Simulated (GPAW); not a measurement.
# S K ELNES/XANES of SiS2 (I-42d) from DFT, part 2 of 3

Aim: the dependence of the S K near-edge features of SiS2 (I-42d) on volume.

GPAW 26.7.0; X-ray absorption from dipole matrix elements to empty bands, plane-wave PAW LDA.

So far. Step 2 (Ground state of the crystal): The mesh shows a gap of 2.85 eV, so the hole is first treated in a charged cell, without the excited electron.

## (4) Spectrum with FCH, S atom 1

The holes are 5.4 Å apart. In GPAW the data set carries the hole's charge, so charge=0 means a charged cell and charge=-1 a neutral one. The excited electron is left out and a uniform background balances the charge. After the field has converged, empty bands are computed with the density fixed and the dipole matrix elements are summed.

The absorber has 2 Si at 2.13 Å (bent, 109°, site symmetry 2).

File xas.py:

```python
import numpy as np
from ase import Atoms
from ase.parallel import parprint, paropen
from gpaw import GPAW, PW, FermiDirac, Mixer, MixerDif, setup_paths
from gpaw.test import gen
setup_paths.insert(0, '.')
gen('S', name='fch1s', xcname='LDA', corehole=(1, 0, 1), write_xml=True)
from gpaw.mpi import world
world.barrier()

atoms = Atoms('S4Si2',
    cell=[[0, -5.42, 0],
     [-5.42, 0, 0],
     [2.71, -2.71, -4.359]],
    scaled_positions=[[0.6478, 0.375, 0.25],
     [0.375, 0.1022, 0.75],
     [0.1022, 0.875, 0.25],
     [0.875, 0.6478, 0.75],
     [0.75, 0.75, 0.5],
     [0, 0, 0]],
    pbc=True)
atoms.calc = calc = GPAW(legacy_gpaw=True, mode=PW(430), xc='LDA', setups={0: 'fch1s'},
    kpts={'size': (4, 4, 4), 'gamma': True}, occupations=FermiDirac(0.02),
    charge=0, mixer=Mixer(0.1, 5, 50), maxiter=150,
    convergence={'density': 0.0001}, txt='scf.txt')
energy = atoms.get_potential_energy() + calc.get_reference_energy()
ef = calc.get_fermi_level()
out = dict(energy=energy, fermi=ef, forces=atoms.get_forces().tolist())
parprint(f'all-electron energy {energy:.4f} eV, Fermi level {ef:.4f} eV')
ev = np.array([[calc.get_eigenvalues(k, s) for k in range(len(calc.get_ibz_k_points()))] for s in range(calc.get_number_of_spins())])
out['homo'], out['lumo'], out['counts'] = ev[ev < ef].max(), ev[ev > ef].min(), sorted(set((ev < ef).sum((0, 2)).tolist()))
out['filled'] = (ev[:, 0] < ef).sum(1).tolist()

from ase.units import Ha
from gpaw.xas import dipole_matrix_elements
nb = int(calc.get_number_of_electrons() / 2) + 79
top, nb = nb, nb + 8 + nb // 12
nscf = calc.fixed_density(kpts={'size': (5, 5, 5), 'gamma': True}, nbands=nb,
    convergence={'bands': top, 'eigenstates': 1e-5}, maxiter=60, txt='nscf.txt')
cell = atoms.cell.array
ops = [cell.T @ U.T @ np.linalg.inv(cell.T) for U in nscf.wfs.kd.symmetry.op_scc]
filled = [16]  # bands filled in the ground state, by spin
E = np.arange(-6, 34, 0.1)
fwhm = np.interp(E, [4, 25], [0.9, 3.5])
Y, X, zero, highest = 0, 0, 1e9, 1e9
for spin in range(nscf.get_number_of_spins()):
    wfs = nscf.wfs
    A = dipole_matrix_elements(wfs.setups[0])
    eps = np.zeros((wfs.kd.nibzkpts, nb))
    d = np.zeros((3, A.shape[1], wfs.kd.nibzkpts, nb), complex)
    for kpt in wfs.kpt_u:
        if kpt.s == spin and 0 in kpt.P_ani:
            eps[kpt.k] = kpt.eps_n * Ha
            d[:, :, kpt.k] = (kpt.weight * wfs.nspins / 2) ** 0.5 * np.inner(A, kpt.P_ani[0])
    world.sum(eps)
    world.sum(d)
    T = np.einsum('amkn,bmkn->abkn', d, d.conj()).real
    T = sum(np.einsum('ai,ijkn,bj->abkn', R, T, R) for R in ops) / len(ops)
    empty = np.ones_like(eps, bool) & (np.arange(nb) >= filled[spin])
    zero, highest = min(zero, eps[empty].min()), min(highest, eps[:, top - 1].min())
    lines = [(eps, T, empty)] if spin == 0 else lines + [(eps, T, empty)]
for eps, T, empty in lines:
    f = np.einsum('aakn->akn', T).reshape(3, -1)
    x = eps.ravel() - zero
    w = np.interp(x, E, fwhm) / 2.35482
    g = np.exp(-0.5 * ((E[:, None] - x) / w) ** 2) / (w * (2 * np.pi) ** 0.5)
    Y = Y + (f * empty.ravel()) @ g.T
    X = X + (f * ~empty.ravel()) @ g.T
out.update(E=E.round(2).tolist(), xas=Y.tolist(), xes=X.tolist(), zero=zero, valid=highest - zero, nk=len(eps), nb=nb)
for i in range(0, len(E), 10):
    parprint(f'{E[i]:7.2f}', *(f'{v:10.3e}' for v in Y[:, i]))
import json
with paropen('out.json', 'w') as f:
    json.dump(out, f)
```

Run with:

```sh
OMP_NUM_THREADS=1 mpirun -n 2 gpaw python xas.py
```

Numbers of over 12 decimals in the logs are rounded to 6 here.

The program printed:

```text
Input parameters:
  convergence: {density: 0.0001}
  kpts: {gamma: True,
         size: (4, 4, 4)}
  maxiter: 150
  mixer: {backend: pulay,
          beta: 0.1,
          method: separate,
          nmaxold: 5,
          weight: 50}
  mode: {ecut: 430.0,
         name: pw}
  occupations: {fixmagmom: False,
                name: fermi-dirac,
                width: 0.02}
  setups: {0: fch1s}

Initialize ...

[... PAW data sets ...]

Reference energy: -56530.732274  # eV

Spin-paired calculation

[... convergence settings ...]
Symmetries present (total): 1
  [... symmetry matrices ...]

64 k-points: 4 x 4 x 4 Monkhorst-Pack grid + [1/8,1/8,1/8]
36 k-points in the irreducible part of the Brillouin zone
       k-points in crystal coordinates                weights
   0:     0.00000000    0.00000000    0.00000000          1/64
   1:     0.00000000    0.00000000    0.25000000          2/64
   2:     0.00000000    0.00000000    0.50000000          1/64
   3:     0.00000000    0.25000000   -0.25000000          2/64
   4:     0.00000000    0.25000000    0.00000000          2/64
   5:     0.00000000    0.25000000    0.25000000          2/64
   6:     0.00000000    0.25000000    0.50000000          2/64
   7:     0.00000000    0.50000000    0.00000000          1/64
   8:     0.00000000    0.50000000    0.25000000          2/64
   9:     0.00000000    0.50000000    0.50000000          1/64
          ...
  35:     0.50000000    0.50000000    0.50000000          1/64

Wave functions: Plane wave expansion
  Cutoff energy: 430.000 eV
  Number of coefficients (min, max): 2575, 2615
  Pulay-stress correction: 0.000000 eV/Ang^3 (de/decut=0.000000)
  Using FFTW library
  Wavefunction extrapolation:
    Improved wavefunction reuse through dual PAW basis

Occupation numbers: Fermi-Dirac:
  width: 0.0200  # eV

Eigensolver
   Davidson(niter=2)

Densities:
  Coarse grid: 27*27*28 grid
  Fine grid: 54*54*56 grid
  Total Charge: 1.000000

Density mixing:
  Method: separate
  Backend: pulay
  Linear mixing parameter: 0.1
  old densities: 5
  Width of damping distribution: 1.1
  Damping of long wavelength oscillations: 50

[... Hamiltonian set-up ...]
Number of atoms: 6
Number of atomic orbitals: 24
Number of bands in calculation: 24
Number of valence electrons: 32
Bands to converge: occupied

... initialized

Initializing position-dependent things.

Density initialized from atomic densities
Creating initial wave functions:
  24 bands from LCAO basis set

                     Si

           S

               S

           Si         S

             S

Atomic positions and initial magnetic moments

Positions:
   0 S     -1.355000   -4.188576   -1.089750    ( 0.0000,  0.0000,  0.0000)
   1 S      1.478576   -4.065000   -3.269250    ( 0.0000,  0.0000,  0.0000)
   2 S     -4.065000   -1.231424   -1.089750    ( 0.0000,  0.0000,  0.0000)
   3 S     -1.478576   -6.775000   -3.269250    ( 0.0000,  0.0000,  0.0000)
   4 Si    -2.710000   -5.420000   -2.179500    ( 0.0000,  0.0000,  0.0000)
   5 Si     0.000000    0.000000    0.000000    ( 0.0000,  0.0000,  0.0000)

Unit cell:
           periodic     x           y           z      points  spacing
  1. axis:    yes    0.000000   -5.420000    0.000000    27     0.1705
  2. axis:    yes   -5.420000    0.000000    0.000000    27     0.1705
  3. axis:    yes    2.710000   -2.710000   -4.359000    28     0.1557

  Lengths:   5.420000   5.420000   5.804230
  Angles:  117.833314  62.166686  90.000000

Effective grid spacing dv^(1/3) = 0.1844

iter:   1   -51.620645
iter:   2   -51.124235   -1.33  -0.94
iter:   3   -50.239143   -1.59  -0.99
iter:   4   -50.209278   -2.59  -1.24
iter:   5   -50.185236   -2.37  -1.36
iter:   6   -50.195603   -2.82  -2.01
iter:   7   -50.173745   -3.40  -2.00
iter:   8   -50.172311   -3.65  -2.43
iter:   9   -50.171528c  -4.30  -2.66
iter:  10   -50.171489c  -5.72  -3.10
iter:  11   -50.171478c  -5.18  -3.20
iter:  12   -50.171456c  -5.65  -3.38
iter:  13   -50.171449c  -6.80  -3.71
iter:  14   -50.171449c  -7.56c -3.84
iter:  15   -50.171449c  -8.11c -3.92
iter:  16   -50.171449c  -7.53c -4.02c

Converged after 16 iterations.

Dipole moment: (0.144169, -0.218583, 0.130568) |e|*Ang

Energy contributions relative to reference atoms: (reference = -56530.732274)

Kinetic:        +18.447843
Potential:      -34.500772
External:        +0.000000
XC:             -33.973940
Entropy (-ST):   -0.000000
Local:           -0.144579
SIC:             +0.000000
--------------------------
Free energy:    -50.171449
Extrapolated:   -50.171449

Showing only first 2 kpts
 Kpt  Band  Eigenvalues  Occupancy
  0    14      2.55962    2.00000
  0    15      2.72223    2.00000
  0    16      5.81705    0.00000
  0    17      6.65739    0.00000

  1    14      2.10796    2.00000
  1    15      2.70222    2.00000
  1    16      6.39439    0.00000
[...]
Fermi level: 4.37986

Gap: 2.736 eV
Transition (v -> c):
  (s=0, k=17, n=15, [0.25, 0.00, 0.50]) -> (s=0, k=0, n=16, [0.00, 0.00, 0.00])
Direct/indirect transitions are different
Direct gap: 2.815 eV
Transition at: (s=0, k=2, n=15, [0.00, 0.00, 0.50])

Forces in eV/Ang:
  0 S    -0.00000    0.64841    0.00000
  1 S    -0.28584    0.16236   -0.00680
  2 S    -0.00000    0.34088    0.00000
  3 S     0.28584    0.16236    0.00680
  4 Si   -1.15351   -0.65391   -1.03488
  5 Si    1.15351   -0.65391    1.03488
Scalar-relativistic atomic LDA calculation for S (Sulfur, Z=16)
Core hole in 1s state (1s occupation: 1.0)
450 radial gridpoints.
|------------------------------------------------|
|------------------------------------------------|
[... the atom generator's iteration count ...]

Energy contributions:
-------------------------
Kinetic:     +307.027779
XC:           -20.036781
Potential:   -593.463960
-------------------------
Total:       -306.472962

state      eigenvalue         ekin         rmax
-----------------------------------------------
1s^1.0 :   -94.587655   125.271961        0.063
2s^2.0 :    -9.346963    20.537295        0.374
2p^6.0 :    -7.528664    20.376522        0.303
3s^2.0 :    -1.141348     3.532854        1.290
3p^4.0 :    -0.722112     2.839097        1.384
-----------------------------------------------
(units: Bohr and Hartree)

Generating PAW setup
Kinetic energy of the core from tauc = 289.375410
Cutoffs:
rc(s)=1.840
rc(p)=1.850
rc(d)=1.700
rc(vbar)=1.720
rc(comp)=1.430
rc(nct)=1.850

Kinetic energy of the core states: 288.605682
Charge: 1.0
Core electrons: 9.0
Valence electrons: 6.0
Pseudo-core charge: 0.024693
Shape function alpha=4.890
Pseudo-electron charge 6.344591
state    eigenvalue         norm
--------------------------------
3s(2) :    -1.141348     1.235204
*s    :    -0.141348
3p(4) :    -0.722112     0.962372
*p    :     0.277888
*d    :     0.000000
--------------------------------

Diagonalizing with gridspacing h=0.050

state   all-electron     PAW
-------------------------------
3s:      -1.141348    -1.142157
3p:      -0.722112    -0.722797
*d:                   -0.153507
*f:                   -0.016109
-------------------------------
all-electron energy -56580.9037 eV, Fermi level 4.3799 eV
[...]
31.00  1.885e-06  2.184e-06  2.118e-06
  32.00  1.957e-06  2.203e-06  2.252e-06
  33.00  2.011e-06  2.214e-06  2.441e-06
```

The job ended after 3.5 min (2 MPI ranks of Arm Neoverse V1, shared host; peak memory 0.44 GiB).

The S K spectrum, S atom 1, full core hole (charged cell) (energy from the lowest empty level; intensity scaled to a mean of 1 over the first 20 eV; polarised curves are means over the symmetry-equivalent atoms):

```
E (eV)  isotropic  ε ⊥ c  ε ∥ c
  -2.0       0.00   0.00   0.00
  -0.5       0.10   0.12   0.07
   1.0       2.25   2.56   1.65
   2.5       1.09   1.12   1.04
   4.0       0.82   0.73   1.02
   5.5       0.99   0.99   1.01
   7.0       1.13   1.24   0.90
   8.5       0.83   0.76   0.97
  10.0       0.76   0.69   0.92
  11.5       0.82   0.87   0.71
  13.0       0.88   0.94   0.77
  14.5       0.87   0.83   0.93
  16.0       0.92   0.90   0.96
  17.5       0.93   0.93   0.92
  19.0       0.91   0.94   0.84
  20.5       0.86   0.90   0.79
  22.0       0.80   0.80   0.80
  23.5       0.75   0.75   0.75
  25.0       0.73   0.75   0.69
  26.5       0.72   0.74   0.66
  28.0       0.71   0.72   0.69
  29.5       0.70   0.70   0.71
```

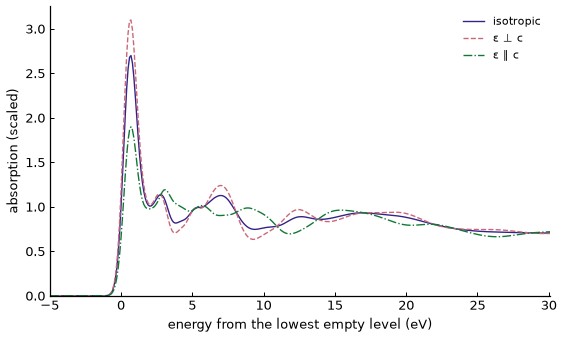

The S K edge, S atom 1, full core hole (charged cell): main maxima at 0.7, 2.8 and 7.0 eV.

Main maxima below 24 eV (height): 0.7 eV (2.70), 2.8 eV (1.14), 7.0 eV (1.13) and 16.9 eV (0.93). A K edge sees empty p states on the absorber.

The hole costs E(hole) − E(ground) = 2469.19 eV, and the lowest empty level of the hole cell on the spectrum's mesh lies at 5.82 eV, which puts the zero at 2475.01 eV. One term is added: -16.82 eV, since the hole is spin-paired here and a spin-polarised one costs that much less in the free atom (computed apart). The photon energy is then 2458.18 eV. The functional and the charged cell's background leave an error in such absolute values: in the free atom LDA prices this hole 9.1 eV below PBE (computed apart), and PBE is itself good to a few eV.

## (5) Reference energy of the cell

The cell changes for the next run, so it gets a reference energy of its own.

The cell differs from the one that the last finished run ended in (a 5.420 → 5.309 Å, b 5.420 → 5.309 Å, c 5.804 → 5.686 Å).

File scf.py:

```python
import numpy as np
from ase import Atoms
from ase.parallel import parprint, paropen
from gpaw import GPAW, PW, FermiDirac, Mixer, MixerDif, setup_paths
from gpaw.test import gen
setup_paths.insert(0, '.')
gen('S', name='nch1s', xcname='LDA', corehole=(1, 0, 0), write_xml=True)
from gpaw.mpi import world
world.barrier()

atoms = Atoms('S4Si2',
    cell=[[0, -5.30935671, 0],
     [-5.30935671, 0, 0],
     [2.65467835, -2.65467835, -4.27001585]],
    scaled_positions=[[0.6478, 0.375, 0.25],
     [0.375, 0.1022, 0.75],
     [0.1022, 0.875, 0.25],
     [0.875, 0.6478, 0.75],
     [0.75, 0.75, 0.5],
     [0, 0, 0]],
    pbc=True)
atoms.calc = calc = GPAW(legacy_gpaw=True, mode=PW(430), xc='LDA', setups={0: 'nch1s'},
    kpts={'size': (4, 4, 4), 'gamma': True}, occupations=FermiDirac(0.02),
    charge=0, mixer=Mixer(0.1, 5, 50), maxiter=150,
    convergence={'density': 0.0001}, txt='scf.txt')
energy = atoms.get_potential_energy() + calc.get_reference_energy()
ef = calc.get_fermi_level()
out = dict(energy=energy, fermi=ef, forces=atoms.get_forces().tolist())
parprint(f'all-electron energy {energy:.4f} eV, Fermi level {ef:.4f} eV')
ev = np.array([[calc.get_eigenvalues(k, s) for k in range(len(calc.get_ibz_k_points()))] for s in range(calc.get_number_of_spins())])
out['homo'], out['lumo'], out['counts'] = ev[ev < ef].max(), ev[ev > ef].min(), sorted(set((ev < ef).sum((0, 2)).tolist()))
out['filled'] = (ev[:, 0] < ef).sum(1).tolist()
import json
with paropen('out.json', 'w') as f:
    json.dump(out, f)
```

Run with:

```sh
OMP_NUM_THREADS=1 mpirun -n 2 gpaw python scf.py
```

The program printed:

```text
Input parameters:
  convergence: {density: 0.0001}
  kpts: {gamma: True,
         size: (4, 4, 4)}
  maxiter: 150
  mixer: {backend: pulay,
          beta: 0.1,
          method: separate,
          nmaxold: 5,
          weight: 50}
  mode: {ecut: 430.0,
         name: pw}
  occupations: {fixmagmom: False,
                name: fermi-dirac,
                width: 0.02}
  setups: {0: nch1s}

Initialize ...

[...]
--------------------------------
3s(2) :    -0.634959     1.191395
*s    :     0.365041
3p(4) :    -0.261139     0.997058
*p    :     0.738861
*d    :     0.000000
--------------------------------

Diagonalizing with gridspacing h=0.050

state   all-electron     PAW
-------------------------------
3s:      -0.634959    -0.635587
3p:      -0.261139    -0.261554
*d:                    0.043150
*f:                    0.074695
-------------------------------
all-electron energy -59049.9722 eV, Fermi level 4.7323 eV
[key lines of the parts left out:]
Converged after 13 iterations.
Dipole moment: (-0.017440, -0.017440, -0.000000) |e|*Ang
Free energy:    -34.210108
Fermi level: 4.73232
```

Run time: 26 s. Hardware: 2 MPI ranks; peak memory 0.22 GiB; 52 s of CPU time.

Reference energy: -59049.972 eV with the cores included.

## (6) Spectrum with FCH, S atom 1

Shorter bonds are expected to push antibonding states and scattering resonances up, and longer ones down; the cell is scaled to test that.

Changed against the first core-hole run: volume scale from 1 to 0.94.

xas.py, as its differences from that of step 4:

```diff
@@ -11,5 +11,5 @@
 atoms = Atoms('S4Si2',
-    cell=[[0, -5.42, 0],
-     [-5.42, 0, 0],
-     [2.71, -2.71, -4.359]],
+    cell=[[0, -5.30935671, 0],
+     [-5.30935671, 0, 0],
+     [2.65467835, -2.65467835, -4.27001585]],
     scaled_positions=[[0.6478, 0.375, 0.25],
@@ -35,3 +35,3 @@
 from gpaw.xas import dipole_matrix_elements
-nb = int(calc.get_number_of_electrons() / 2) + 79
+nb = int(calc.get_number_of_electrons() / 2) + 75
 top, nb = nb, nb + 8 + nb // 12
```

Run with:

```sh
OMP_NUM_THREADS=1 mpirun -n 2 gpaw python xas.py
```

The program printed:

```text
Input parameters:
  convergence: {density: 0.0001}
  kpts: {gamma: True,
         size: (4, 4, 4)}
  maxiter: 150
  mixer: {backend: pulay,
          beta: 0.1,
          method: separate,
          nmaxold: 5,
          weight: 50}
  mode: {ecut: 430.0,
         name: pw}
  occupations: {fixmagmom: False,
                name: fermi-dirac,
                width: 0.02}
  setups: {0: fch1s}

Initialize ...

[...]
*p    :     0.277888
*d    :     0.000000
--------------------------------

Diagonalizing with gridspacing h=0.050

state   all-electron     PAW
-------------------------------
3s:      -1.141348    -1.142157
3p:      -0.722112    -0.722797
*d:                   -0.153507
*f:                   -0.016109
-------------------------------
all-electron energy -56581.4124 eV, Fermi level 5.0130 eV
[...]
32.00  1.872e-06  2.150e-06  2.090e-06
  33.00  1.931e-06  2.173e-06  2.185e-06
[key lines of the parts left out:]
Converged after 15 iterations.
Dipole moment: (0.082322, -0.276562, 0.131835) |e|*Ang
Free energy:    -50.680156
Fermi level: 5.01304
```

Run time: 3.2 min. Hardware: 2 MPI ranks; peak memory 0.42 GiB; 6.4 min of CPU time.

```
E (eV)  first run  this run
  -2.0       0.00      0.00
  -1.0       0.00      0.00
   0.0       0.99      0.34
   1.0       2.25      2.30
   2.0       1.01      1.24
   3.0       1.11      1.11
   4.0       0.82      0.84
   5.0       0.95      0.97
   6.0       1.03      1.02
   7.0       1.13      1.13
   8.0       0.96      1.05
   9.0       0.76      0.82
  10.0       0.76      0.76
  11.0       0.78      0.78
  12.0       0.86      0.83
  13.0       0.88      0.92
  14.0       0.86      0.90
  15.0       0.88      0.89
  16.0       0.92      0.91
  17.0       0.93      0.93
  18.0       0.92      0.93
  19.0       0.91      0.91
  20.0       0.88      0.89
  21.0       0.84      0.86
  22.0       0.80      0.83
  23.0       0.77      0.79
  24.0       0.74      0.76
  25.0       0.73      0.74
  26.0       0.72      0.73
  27.0       0.71      0.72
  28.0       0.71      0.71
  29.0       0.71      0.71
```

The scaled spectrum changes by 20 % r.m.s. A shift of +0.4 eV leaves 7 %. The highest intensity below 16 eV goes from 0.7 eV (2.70) to 1.0 eV (2.30).

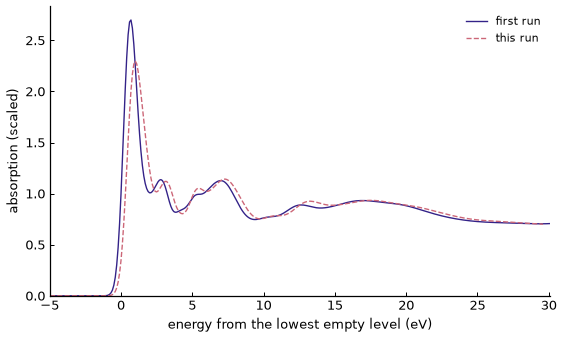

The effect of the change (volume scale from 1 to 0.94).

The photon energy of the zero moves by -0.06 eV.

## (7) Reference energy of the cell

The cell changes for the next run, so it gets a reference energy of its own.

The cell differs from the one that the last finished run ended in (a 5.309 → 5.365 Å, b 5.309 → 5.365 Å, c 5.686 → 5.746 Å).

scf.py, as its differences from that of step 5:

```diff
@@ -11,5 +11,5 @@
 atoms = Atoms('S4Si2',
-    cell=[[0, -5.30935671, 0],
-     [-5.30935671, 0, 0],
-     [2.65467835, -2.65467835, -4.27001585]],
+    cell=[[0, -5.36524878, 0],
+     [-5.36524878, 0, 0],
+     [2.68262439, -2.68262439, -4.31496669]],
     scaled_positions=[[0.6478, 0.375, 0.25],
```

Run with:

```sh
OMP_NUM_THREADS=1 mpirun -n 2 gpaw python scf.py
```

The program printed:

```text
Input parameters:
  convergence: {density: 0.0001}
  kpts: {gamma: True,
         size: (4, 4, 4)}
  maxiter: 150
  mixer: {backend: pulay,
          beta: 0.1,
          method: separate,
          nmaxold: 5,
          weight: 50}
  mode: {ecut: 430.0,
         name: pw}
  occupations: {fixmagmom: False,
                name: fermi-dirac,
                width: 0.02}
  setups: {0: nch1s}

Initialize ...

[...]
--------------------------------
3s(2) :    -0.634959     1.191395
*s    :     0.365041
3p(4) :    -0.261139     0.997058
*p    :     0.738861
*d    :     0.000000
--------------------------------

Diagonalizing with gridspacing h=0.050

state   all-electron     PAW
-------------------------------
3s:      -0.634959    -0.635587
3p:      -0.261139    -0.261554
*d:                    0.043150
*f:                    0.074695
-------------------------------
all-electron energy -59050.0677 eV, Fermi level 4.4750 eV
[key lines of the parts left out:]
Converged after 13 iterations.
Dipole moment: (0.015920, 0.015920, -0.000000) |e|*Ang
Free energy:    -34.305607
Fermi level: 4.47495
```

The job ended after 26 s (2 MPI ranks; peak memory 0.22 GiB; 52 s of CPU time).

Reference energy: -59050.068 eV with the cores included.

(Continued in part 3 of 3.)

[Banner, clock and machine lines of the logs are left out without a mark of their own.]

[Logs are printed without paths, hosts, clocks, repeated set-up lines and the standing remarks that a program may print on its own settings, such as how far it seeks lower states.]

[Hosts, paths, dates, database ids (printed as entryN), source tags and the programs' standing remarks are cut or masked in the printed files.]

[Lists of maxima count a maximum above −3 eV only where it reaches 4 % of the highest in the window and stands out from its surroundings by 2 % of it (1.5 % where it reaches 55 %); shoulders and weaker maxima are passed over, and of the rest the first, up to two pre-edge ones and the few strongest are named.]
